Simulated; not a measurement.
# HfTi4Si: the cost of one run

Method: DFT PBE, scalar-relativistic, plane waves, PAW.

## 1. The system as given

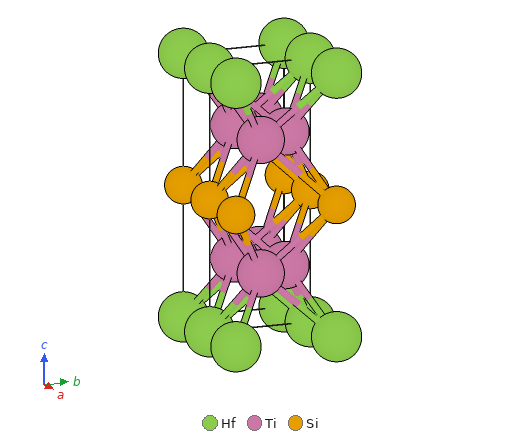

The starting structure, seen slightly off an axis (hafnium green, titanium pink, silicon amber). 2×1×1 cells are drawn. Atoms on the faces are drawn again on the opposite ones.

As a file:

```cif
data_structure
_symmetry_space_group_name_H-M 'P 1'
_symmetry_Int_Tables_number 1
_cell_length_a 3.5260
_cell_length_b 3.5260
_cell_length_c 6.9832
_cell_angle_alpha 90.000
_cell_angle_beta 90.000
_cell_angle_gamma 120.000
_cell_volume 75.19
loop_
_atom_site_label
_atom_site_type_symbol
_atom_site_fract_x
_atom_site_fract_y
_atom_site_fract_z
_atom_site_occupancy
Hf1 Hf 0.00000 0.00000 0.00000 1
Ti1 Ti 0.33333 0.66667 0.75316 1
Ti2 Ti 0.33333 0.66667 0.24684 1
Ti3 Ti 0.66667 0.33333 0.75316 1
Ti4 Ti 0.66667 0.33333 0.24684 1
Si1 Si 0.00000 0.00000 0.50000 1
```

Recipe of the guess: species swapped into a database cell of VCrB4 (P6/mmm, No. 191), with Si on the V sites, Hf on the Cr sites and Ti on the B sites. The dimensions are guesses.

## 2. The guess as it stands, on a coarse mesh

input.yaml reads:

```yaml
crystal:
  lattice:
    - [3.52599675, 0.0, 0.0]
    - [-1.76299838, 3.05360276, 0.0]
    - [0.0, 0.0, 6.98316105]
  atoms:
    - { symbol: Hf, position: [0.0, 0.0, 0.0] }
    - { symbol: Ti, position: [0.33333333, 0.66666667, 0.75315601] }
    - { symbol: Ti, position: [0.33333333, 0.66666667, 0.24684399] }
    - { symbol: Ti, position: [0.66666667, 0.33333333, 0.75315601] }
    - { symbol: Ti, position: [0.66666667, 0.33333333, 0.24684399] }
    - { symbol: Si, position: [0.0, 0.0, 0.5] }
basis:
  ecutwfc: 420
kpoints:
  mp_grid: { grid: [6, 6, 4] }
hamiltonian:
  xc: pbe
scf:
  occupations: { method: gaussian, width: 0.1 }
  lower_state_search: "off"
output:
  forces: true
  stress: true
  eigenvalues: true
```

The run is started by

```
$ dft run input.yaml --threads 1 --pin off --max-ram 2560MiB --backend cpu --events-out ev --progress --plain --runs-dir out
```

Q: Estimate wall time and peak memory on 1 thread of AMD EPYC 7R43 (Zen 3), shared host.

About 4.9 s, with a peak of 0.45 GiB.
